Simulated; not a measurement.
# Rb_Al (+1) in a 80-atom cell of Al2O3 (R-3c)

Aim: the structure, spin and electronic states of Rb_Al in Al2O3 (R-3c) with charge +1. The model is a cell of 80 host atoms with 1 Al taken out and 1 Rb put in.

Program: an electronic-structure code. Level of theory: plane-wave PAW DFT, PBEsol; relaxation and single points of a defect supercell at fixed charge in a uniform background. Results are calculated unless marked as measured.

## (1) The starting structure

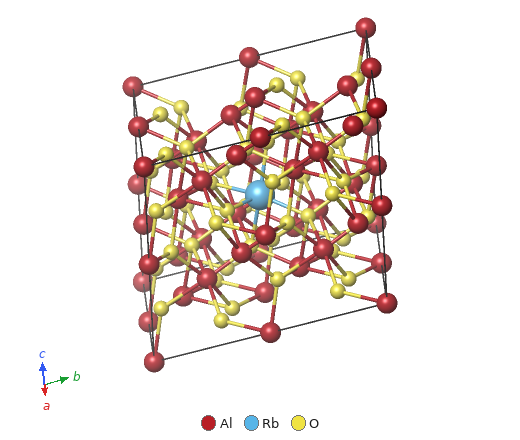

Start, viewed slightly off an axis; aluminium red, rubidium blue, oxygen yellow. Bonds to atoms that aren't drawn are left out. Some periodic images of atoms are drawn too.

The cell holds 80 atoms: 31 Al, 1 Rb and 48 O. Cell: a = 10.278 Å, b = 10.278 Å, c = 10.278 Å, α = 55.3°, β = 55.3°, γ = 55.3°. It derives from Al2O3 (space group R-3c). Nearest the centre at fractional (0.426, 0.426, 0.426): Rb2 at 0.00 Å, O49 at 1.86 Å, O20 at 1.86 Å, O26 at 1.86 Å, O47 at 1.97 Å, O25 at 1.97 Å, O18 at 1.97 Å, Al1 at 2.66 Å. The cell carries charge +1.

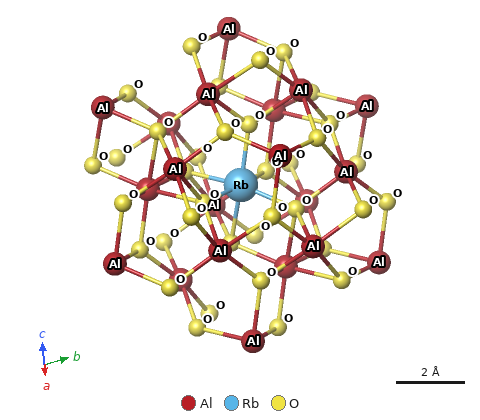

The atoms within 5 Å of the centre.

The host's dielectric constants go in as inputs: (3.29, 3.29, 3.26) for the electrons alone, (9.66, 9.66, 11.75) with the ions, from a response run on this crystal (DFPT, PBEsol) at that run's own cell.

The cell's shortest repeat is 9.5 Å.

The run is spin-polarised, with the moment locked to 3 μB.

## (2) Relaxing the atoms, PBEsol

Each atom starts 0.05 Å or so off its site in a random direction: a symmetric start keeps its symmetry, and would miss off-centre moves and Jahn–Teller distortions. Forces are taken at one point at (¼, ¼, ¼). The cell holds 1 electron fewer than the neutral one, with a uniform background that keeps it neutral on the whole. The moment is locked at 3 μB to get this spin state; other moments, where tried, are runs of their own.

Input file qp1_M3.relax/input.yaml:

```yaml
crystal:
  lattice:
    - [4.77330533, 2.75586912, 8.67524507]
    - [-4.77330533, 2.75586912, 8.67524507]
    - [0.0, -5.51173823, 8.67524507]
  atoms:
    - { symbol: Al, position: [0.3239766, 0.3239766, 0.3239766] }
    - { symbol: Rb, position: [0.4260234, 0.4260234, 0.4260234] }
    - { symbol: Al, position: [0.0739766, 0.0739766, 0.0739766] }
    - { symbol: Al, position: [0.1760234, 0.1760234, 0.1760234] }
    - { symbol: O, position: [0.22208415, 0.02791585, 0.375] }
    - { symbol: O, position: [0.47208415, 0.125, 0.27791585] }
    - { symbol: O, position: [0.02791585, 0.375, 0.22208415] }
    - { symbol: O, position: [0.375, 0.22208415, 0.02791585] }
    - { symbol: O, position: [0.125, 0.27791585, 0.47208415] }
    - { symbol: O, position: [0.27791585, 0.47208415, 0.125] }
    - { symbol: Al, position: [0.3239766, 0.3239766, 0.8239766] }
    - { symbol: Al, position: [0.4260234, 0.4260234, 0.9260234] }
    - { symbol: Al, position: [0.0739766, 0.0739766, 0.5739766] }
    - { symbol: Al, position: [0.1760234, 0.1760234, 0.6760234] }
    - { symbol: O, position: [0.22208415, 0.02791585, 0.875] }
    - { symbol: O, position: [0.47208415, 0.125, 0.77791585] }
    - { symbol: O, position: [0.02791585, 0.375, 0.72208415] }
    - { symbol: O, position: [0.375, 0.22208415, 0.52791585] }
    - { symbol: O, position: [0.125, 0.27791585, 0.97208415] }
    - { symbol: O, position: [0.27791585, 0.47208415, 0.625] }
    - { symbol: Al, position: [0.3239766, 0.8239766, 0.3239766] }
    - { symbol: Al, position: [0.4260234, 0.9260234, 0.4260234] }
    - { symbol: Al, position: [0.0739766, 0.5739766, 0.0739766] }
    - { symbol: Al, position: [0.1760234, 0.6760234, 0.1760234] }
    - { symbol: O, position: [0.22208415, 0.52791585, 0.375] }
    - { symbol: O, position: [0.47208415, 0.625, 0.27791585] }
    - { symbol: O, position: [0.02791585, 0.875, 0.22208415] }
    - { symbol: O, position: [0.375, 0.72208415, 0.02791585] }
    - { symbol: O, position: [0.125, 0.77791585, 0.47208415] }
    - { symbol: O, position: [0.27791585, 0.97208415, 0.125] }
    - { symbol: Al, position: [0.3239766, 0.8239766, 0.8239766] }
    - { symbol: Al, position: [0.4260234, 0.9260234, 0.9260234] }
    - { symbol: Al, position: [0.0739766, 0.5739766, 0.5739766] }
    - { symbol: Al, position: [0.1760234, 0.6760234, 0.6760234] }
    - { symbol: O, position: [0.22208415, 0.52791585, 0.875] }
    - { symbol: O, position: [0.47208415, 0.625, 0.77791585] }
    - { symbol: O, position: [0.02791585, 0.875, 0.72208415] }
    - { symbol: O, position: [0.375, 0.72208415, 0.52791585] }
    - { symbol: O, position: [0.125, 0.77791585, 0.97208415] }
    - { symbol: O, position: [0.27791585, 0.97208415, 0.625] }
    - { symbol: Al, position: [0.8239766, 0.3239766, 0.3239766] }
    - { symbol: Al, position: [0.9260234, 0.4260234, 0.4260234] }
    - { symbol: Al, position: [0.5739766, 0.0739766, 0.0739766] }
    - { symbol: Al, position: [0.6760234, 0.1760234, 0.1760234] }
    - { symbol: O, position: [0.72208415, 0.02791585, 0.375] }
    - { symbol: O, position: [0.97208415, 0.125, 0.27791585] }
    - { symbol: O, position: [0.52791585, 0.375, 0.22208415] }
    - { symbol: O, position: [0.875, 0.22208415, 0.02791585] }
    - { symbol: O, position: [0.625, 0.27791585, 0.47208415] }
    - { symbol: O, position: [0.77791585, 0.47208415, 0.125] }
    - { symbol: Al, position: [0.8239766, 0.3239766, 0.8239766] }
    - { symbol: Al, position: [0.9260234, 0.4260234, 0.9260234] }
    - { symbol: Al, position: [0.5739766, 0.0739766, 0.5739766] }
    - { symbol: Al, position: [0.6760234, 0.1760234, 0.6760234] }
    - { symbol: O, position: [0.72208415, 0.02791585, 0.875] }
    - { symbol: O, position: [0.97208415, 0.125, 0.77791585] }
    - { symbol: O, position: [0.52791585, 0.375, 0.72208415] }
    - { symbol: O, position: [0.875, 0.22208415, 0.52791585] }
    - { symbol: O, position: [0.625, 0.27791585, 0.97208415] }
    - { symbol: O, position: [0.77791585, 0.47208415, 0.625] }
    - { symbol: Al, position: [0.8239766, 0.8239766, 0.3239766] }
    - { symbol: Al, position: [0.9260234, 0.9260234, 0.4260234] }
    - { symbol: Al, position: [0.5739766, 0.5739766, 0.0739766] }
    - { symbol: Al, position: [0.6760234, 0.6760234, 0.1760234] }
    - { symbol: O, position: [0.72208415, 0.52791585, 0.375] }
    - { symbol: O, position: [0.97208415, 0.625, 0.27791585] }
    - { symbol: O, position: [0.52791585, 0.875, 0.22208415] }
    - { symbol: O, position: [0.875, 0.72208415, 0.02791585] }
    - { symbol: O, position: [0.625, 0.77791585, 0.47208415] }
    - { symbol: O, position: [0.77791585, 0.97208415, 0.125] }
    - { symbol: Al, position: [0.8239766, 0.8239766, 0.8239766] }
    - { symbol: Al, position: [0.9260234, 0.9260234, 0.9260234] }
    - { symbol: Al, position: [0.5739766, 0.5739766, 0.5739766] }
    - { symbol: Al, position: [0.6760234, 0.6760234, 0.6760234] }
    - { symbol: O, position: [0.72208415, 0.52791585, 0.875] }
    - { symbol: O, position: [0.97208415, 0.625, 0.77791585] }
    - { symbol: O, position: [0.52791585, 0.875, 0.72208415] }
    - { symbol: O, position: [0.875, 0.72208415, 0.52791585] }
    - { symbol: O, position: [0.625, 0.77791585, 0.97208415] }
    - { symbol: O, position: [0.77791585, 0.97208415, 0.625] }
  host:
    repeats: [2, 2, 2]
    atoms:
      - { symbol: Al, position: [0.6479532, 0.6479532, 0.6479532] }
      - { symbol: Al, position: [0.8520468, 0.8520468, 0.8520468] }
      # ... 8 more atoms of the perfect host
total_charge: 1
basis:
  ecutwfc: 420
  xc_grid: 2
hamiltonian:
  xc: pbesol
  pseudopotentials: { kind: paw, paw: { folder: soft_1 }, xc_functional: pbe }
kpoints:
  mp_grid: { grid: [1, 1, 1], shift: [0.25, 0.25, 0.25] }
magnetization:
  spin_polarized: true
  initial_magnetization: 3
  spin_locking: { lock_magnetization: hard }
scf:
  occupations: { method: fixed }
  max_iter: 60
output:
  forces: true
  charged_corrections:
    epsilon: [3.29, 3.29, 3.26]
    static_epsilon: [9.66, 9.66, 11.75]
    defect_position: [0.426023, 0.426023, 0.426023]
relax:
  f_tol: 0.02
  max_steps: 80
  random_displacement: { amplitude: 0.05, seed: 1601 }
checkpoint:
  write: "../qp1_M3.relax.run"
  compress: false
  write_wavefunctions: true
  write_every: 100000
```

Launch:

```
$ dft run input.yaml --threads 4 --pin off --max-ram 7536MiB --backend cpu --events-out ev --progress --plain --runs-dir out
```

Numbers of over 12 decimals in the logs are rounded to 6 here.

What it wrote:

```text
[... repeated set-up lines and file paths are left out, and long positions are rounded to six places ...]
Engine: dft, aarch64-unknown-linux-gnu
Pseudopotentials: kind: paw
Pseudopotential: Al, paw, valence charge 3, recommended cutoff 420 eV (normal), soft_1/Al.paw
Pseudopotential: Rb, paw, valence charge 9, recommended cutoff 420 eV (normal), soft_1/Rb.paw
Pseudopotential: O, paw, valence charge 6, recommended cutoff 420 eV (normal), soft_1/O.paw
Functional definition: PBEsol
  exchange = pbesol_x
  correlation = pbesol_c
Crystal: 80 atoms, lattice volume = 684.717 Å³
Basis set: ecut = 420 eV, 13355 PW (Γ), exchange–correlation on 144×144×144 points (8 copies of the dense FFT grid, shifted against one another)
Bands: 276, of which v1, the nominal top of the filled ones, is band 195 counted from 1 (194 counted from 0)
Symmetry: 1 space group operations
k-points: 1
Non-local potential: Al, projectors of the file, l = 0: 2, l = 1: 2, l = 2: 1
Non-local potential: Rb, projectors of the file, l = 0: 3, l = 1: 2, l = 2: 2
Non-local potential: O, projectors of the file, l = 0: 2, l = 1: 2, l = 2: 1
PAW form: soft (Blöchl's): semilocal exchange-correlation on the pseudo side does not see the compensation charge
PAW frozen core: Al, regenerated for the run's functional, and the local potential with it (the file was generated under x = pbe(κ = 0.804, μ = 0.219515), c = pbe(β = 0.066725))
PAW frozen core: Rb, regenerated for the run's functional, and the local potential with it (the file was generated under x = pbe(κ = 0.804, μ = 0.219515), c = pbe(β = 0.066725))
PAW frozen core: O, regenerated for the run's functional, and the local potential with it (the file was generated under x = pbe(κ = 0.804, μ = 0.219515), c = pbe(β = 0.066725))
PAW one-centre angular grid: Al, 110 points (default); XC on 64 Gauss nodes
PAW one-centre angular grid: Rb, 110 points (default); XC on 64 Gauss nodes
PAW one-centre angular grid: O, 110 points (default); XC on 64 Gauss nodes
Initial density: superposition of atomic densities (chi_scale 0.1, normalization cell, long waves kept (reshape's long-wave potential 0.19 eV rms))
Starting moments: Σ|m| = 3 μB on 80 of 80 sites
Initial wavefunctions: pseudopotential atomic-orbital guess
Functional: x = pbesol(κ = 0.804, μ = 0.123457), c = pbesol(β = 0.046)
SCF iter   1: F=—  HF=-46539.587859 eV  |F-HF|=—  |Δ(HF+E_count)|=         —  Δρ=6.36e-2 (↑6.36e-2 ↓6.00e-2)  dr2=1.19e2  dr2_m=4.43e-1  M=3.000 μB ∫|m|=3.016 μB  β_m=0.30  ethr=3.10e-3  ⟨swp⟩=5.0  Hψ=1986  notcnv=0  defer=156
preconditioner: auto → Resta (q_TF=auto, 2.483 Å⁻¹)  ε∞=3.4  [insulator: Δε(μ)=0.056 eV  Ē_g=18.062 eV  n_scr=174 (ndim 8)  ℏωp=27.9 eV  f_vac=0.000  ε∞_Penn≈3.4]
spin=Collinear: Resta preconditioning applied to the charge; magnetization (m = ρ↑ − ρ↓) channel mixes plain (no charge-response kernel on spin).
SCF iter   2: F=—  HF=-46517.534672 eV  |F-HF|=—  |Δ(HF+E_count)|=    2.21e1  Δρ=3.50e-2 (↑3.18e-2 ↓3.50e-2)  dr2=2.63e1  dr2_m=1.17e0  M=3.000 μB ∫|m|=3.114 μB  β_m=0.41  ethr=3.10e-3  ⟨swp⟩=3.0  Hψ=969  notcnv=0  defer=158
SCF iter   3: F=—  HF=-46511.228949 eV  |F-HF|=—  |Δ(HF+E_count)|=    6.31e0  Δρ=1.68e-2 (↑1.68e-2 ↓1.53e-2)  dr2=3.88e0  dr2_m=2.18e-1  M=3.000 μB ∫|m|=3.069 μB  β_m=0.46  ethr=3.10e-3  ⟨swp⟩=2.0  Hψ=876  notcnv=0  defer=158
SCF iter   4: F=—  HF=-46510.552814 eV  |F-HF|=—  |Δ(HF+E_count)|=   6.76e-1  Δρ=7.70e-3 (↑7.69e-3 ↓7.70e-3)  dr2=8.16e-1  dr2_m=4.20e-2  M=3.000 μB ∫|m|=3.097 μB  β_m=0.61  ethr=9.97e-4  ⟨swp⟩=2.5  Hψ=680  notcnv=0  defer=156
SCF iter   5: F=—  HF=-46510.474713 eV  |F-HF|=—  |Δ(HF+E_count)|=   7.81e-2  Δρ=2.36e-3 (↑1.51e-3 ↓2.36e-3)  dr2=8.37e-2  dr2_m=2.64e-3  M=3.000 μB ∫|m|=3.108 μB  β_m=0.56  ethr=2.10e-4  ⟨swp⟩=3.0  Hψ=692  notcnv=0  defer=159
SCF iter   6: F=—  HF=-46510.466726 eV  |F-HF|=—  |Δ(HF+E_count)|=   7.99e-3  Δρ=8.43e-4 (↑6.50e-4 ↓8.43e-4)  dr2=1.11e-2  dr2_m=3.85e-4  M=3.000 μB ∫|m|=3.109 μB  β_m=0.62  ethr=2.15e-5  ⟨swp⟩=2.5  Hψ=955  notcnv=0  defer=159
SCF iter   7: F=—  HF=-46510.468498 eV  |F-HF|=—  |Δ(HF+E_count)|=   1.77e-3  Δρ=2.35e-4 (↑2.20e-4 ↓2.35e-4)  dr2=9.79e-4  dr2_m=1.98e-5  M=3.000 μB ∫|m|=3.108 μB  β_m=0.67  ethr=2.86e-6  ⟨swp⟩=2.0  Hψ=791  notcnv=0  defer=159
SCF iter   8: F=—  HF=-46510.469484 eV  |F-HF|=—  |Δ(HF+E_count)|=   9.87e-4  Δρ=8.88e-5 (↑8.03e-5 ↓8.88e-5)  dr2=1.59e-4  dr2_m=3.50e-6  M=3.000 μB ∫|m|=3.108 μB  β_m=0.72  ethr=2.52e-7  ⟨swp⟩=2.0  Hψ=784  notcnv=0  defer=157
SCF iter   9: F=—  HF=-46510.469560 eV  |F-HF|=—  |Δ(HF+E_count)|=   7.54e-5  Δρ=4.80e-5 (↑3.68e-5 ↓4.80e-5)  dr2=4.21e-5  dr2_m=7.80e-7  M=3.000 μB ∫|m|=3.108 μB  β_m=0.67  ethr=4.10e-8  ⟨swp⟩=2.0  Hψ=785  notcnv=0  defer=158
SCF iter  10: F=-46510.469559 eV  HF=-46510.469561 eV  |F-HF|=2.16e-6  |Δ(HF+E_count)|=   9.51e-7  Δρ=1.66e-5 (↑1.21e-5 ↓1.66e-5)  dr2=4.81e-6  dr2_m=1.07e-7  M=3.000 μB ∫|m|=3.108 μB  ethr=2.57e-9  ⟨swp⟩=2.0  Hψ=1732  notcnv=0
SCF 1 converged in 10 iterations: F = -46510.469559 eV  dr2 = 4.81e-6
  greatest PAW one-centre occupation: 0.988 electrons in one spin orbital (limit 2), on the Rb atom at site 1 (counted from 0), in its partial waves of l = 0
relax step   1: F+E_penalty+E_count = -46510.46955862 eV  Δ(F+E_penalty+E_count) = +0.000e0 eV  max|allowed force component| = 5.810e0 eV/Å  Δτ_max = 0.0000 Å  (10 SCF iters, dr2 threshold 1.00e-5 eV, accepted)
[...]
relax step   2: F+E_penalty+E_count = -46516.34517093 eV  Δ(F+E_penalty+E_count) = -5.876e0 eV  max|allowed force component| = 2.783e0 eV/Å  Δτ_max = 0.1948 Å  (7 SCF iters, dr2 threshold 1.00e-4 eV, accepted)
relax step   3: F+E_penalty+E_count = -46518.25321673 eV  Δ(F+E_penalty+E_count) = -1.908e0 eV  max|allowed force component| = 2.274e0 eV/Å  Δτ_max = 0.2000 Å  (8 SCF iters, dr2 threshold 1.00e-4 eV, accepted)
relax step   4: F+E_penalty+E_count = -46519.10301032 eV  Δ(F+E_penalty+E_count) = -8.498e-1 eV  max|allowed force component| = 5.075e-1 eV/Å  Δτ_max = 0.2000 Å  (9 SCF iters, dr2 threshold 1.00e-4 eV, accepted)
relax step   5: F+E_penalty+E_count = -46519.21953091 eV  Δ(F+E_penalty+E_count) = -1.165e-1 eV  max|allowed force component| = 1.679e-1 eV/Å  Δτ_max = 0.0991 Å  (10 SCF iters, dr2 threshold 1.61e-5 eV, accepted)
relax step   6: F+E_penalty+E_count = -46519.22987827 eV  Δ(F+E_penalty+E_count) = -1.035e-2 eV  max|allowed force component| = 5.164e-2 eV/Å  Δτ_max = 0.0105 Å  (10 SCF iters, dr2 threshold 1.76e-6 eV, accepted)
[...]
relax step   7: F+E_penalty+E_count = -46519.23067099 eV  Δ(F+E_penalty+E_count) = -7.927e-4 eV  max|allowed force component| = 1.146e-2 eV/Å  Δτ_max = 0.0037 Å  (9 SCF iters, accepted)
NSCF: frozen V_eff on 1 k-points
the band table was solved once a step of the walk had ended and its energy, with any forces and stress, was formed, with the checks that follow a solve (2841 applications of the Hamiltonian). They found nothing against the state; [...]
SCF converged after 9 iterations
Stability checked in part: among states of this total moment the steps that led to this state did not find it unstable. No probe was made; neither looks for a lower state of another moment (fixed_total_moment; see scf.lower_state_search)
Magnetization: 3.0000 μB (196.0000 up, 193.0000 down)
Absolute magnetization: 3.2061 μB (∫|ρ↑−ρ↓|, with the PAW one-centre terms)
Spin contamination: 0.0055 ħ² per cell (⟨S²⟩ above its minimum at these occupations)
Per-site moments (μB) at R_I (Å): [(-0.00178935, 0.777121), (0.187347, 0.906343), (1.2916694615639667e-5, 0.766789), [... 77 left out ...]
Free energy (F): -46519.230671 eV
Harris-Foulkes:  -46519.230671 eV  (|F-HF|=7.86e-10)
Internal energy: -46519.230671 eV  (E = F + TS)
E sigma→0 (E₀):  -46519.230671 eV
Fermi energy:    7.975134 (↑ 7.975134, ↓ 7.803568) eV
--- Per-component energies (eV) ---
  E_band       = 475.935827
  E_kinetic    = 9251.293320
  E_local      = -15897.136548  (includes V_loc(G=0)·N_el)
  E_nonlocal   = 3013.999641
  E_hartree    = 5938.525289
  E_xc         = -4759.781147
  E_vxc        = -5506.258448  (∫ρ·V_xc dr)
  E_paw        = -24295.673027  (= ΣΔE_a)
  E_vpaw       = -2263.050516  (= ΣTr[D̂ρ^β])
  E_aug_tail   = 0.037864  (compensation charges beyond the density's cutoff)
  E_ewald      = -19772.906866
  E_core_change = 2.410802  (= ΣΔE_core)
  E_smearing   = -0.000000  (= −TS)
  E_closure    = -0.000000  (closes the sum)
  E_deformation_potential = 18.899978  (in the stress; not in F)
  Σ components = -46519.230671   (vs F -46519.230671, Δ=0.00e0)
--- Forces (eV/Å), atoms counted from 1 ---
  atom   1  Al     0.00519618     0.00130869    -0.00468655
  atom   2  Rb     0.00102471     0.00162820    -0.00885693
  [... 15 atoms left out ...]
  atom  18  O      0.00118408     0.00024694    -0.00399243
  [... 1 atom left out ...]
  atom  20  O     -0.00909402    -0.00123359    -0.00123834
  [... 4 atoms left out ...]
  atom  25  O     -0.00239731    -0.00388442    -0.00304503
  atom  26  O      0.00273621     0.00478987     0.00040702
  [... 20 atoms left out ...]
  atom  47  O     -0.00017667    -0.00197402    -0.00511985
  [... 1 atom left out ...]
  atom  49  O      0.00489718    -0.00595249    -0.00036971
  [... 3 atoms left out ...]
  atom  53  Al    -0.00995256     0.00052340    -0.00758132
  [... 9 atoms left out ...]
  atom  63  Al     0.00686340    -0.00732435    -0.00635716
  [... 17 atoms left out ...]
  max |Σ_I F_I| component: 4.52e-5 eV/Å
--- Charged-cell corrections in eV (Makov–Payne, q = +1.000 e, ε = [9.660, 9.660, 11.750]) ---
  F (periodic)     = -46519.230671  (uncorrected; the corrections below are reported, never added to it)
  E_corr1          = +0.228800  (monopole, q²α_M/2ε̄L, of the cell on which ε is isotropic)
  F Makov-Payne    = -46519.001871  (F + E_corr1; no measured alignment; for a localised charge, not one spread in a band: unchecked)
  no potential alignment in this run, which stands beside a crystal: run the host's input off dft write-host-input, and read the two finished runs by dft place-levels (neither reads a slab, a wire or a sheet, whose cell leaves a vacuum)
--- Band table (eV) ---
  k-point 0 ↑: bands = ["-16.0221", "-11.4498", "-10.9513", "-10.9433", [... 268 left out ...] "20.7416", "20.8029", "20.8520", "20.9077"]
  k-point 0 ↓: bands = ["-15.7836", "-11.3761", "-10.8728", "-10.6246", [... 268 left out ...] "20.7622", "20.8502", "20.8781", "20.9198"]
--- Relaxed structure (7 steps of the walk, 7 accepted, 0 SCFs on fresh bases) ---
  F+E_penalty+E_count = -46519.23067099 eV   max|allowed force component| = 1.146e-2 eV/Å
  atoms:
    - { symbol: Al, position: [0.326581, 0.326799, 0.327797] }
    - { symbol: Rb, position: [0.444016, 0.444147, 0.445138] }
    [... 15 atoms left out ...]
    - { symbol: O, position: [0.377111, 0.202154, 0.531932] }
    [... 1 atom left out ...]
    - { symbol: O, position: [0.224164, 0.475926, 0.677533] }
    [... 4 atoms left out ...]
    - { symbol: O, position: [0.202057, 0.530885, 0.378251] }
    - { symbol: O, position: [0.475820, 0.676547, 0.225266] }
    [... 20 atoms left out ...]
    - { symbol: O, position: [0.530794, 0.377262, 0.203139] }
    [... 1 atom left out ...]
    - { symbol: O, position: [0.676395, 0.224260, 0.476976] }
    [... 3 atoms left out ...]
    - { symbol: Al, position: [0.575521, 0.064441, 0.575332] }
    [... 9 atoms left out ...]
    - { symbol: Al, position: [0.574171, 0.575674, 0.065460] }
    [... 17 atoms left out ...]
```

Elapsed: 1.8 min, on 4 threads of Arm Neoverse V2, shared host; peak memory 2.3 GiB; 7.2 min of CPU time.

(Continued in part 2 of 2.)

[Logs are printed without paths, hosts, clocks, repeated set-up lines and the standing remarks that a program may print on its own settings, such as how far it seeks lower states.]

[Hosts, paths, dates, database ids (printed as entryN), source tags and the programs' standing remarks are cut or masked in the printed files.]

[A defect's name tells the site on which it was built; relaxed atoms can leave that site.]

[For some hosts the program warned that the k-mesh of the response run may be too coarse for force constants and the static dielectric constant; such warnings are not shown here.]
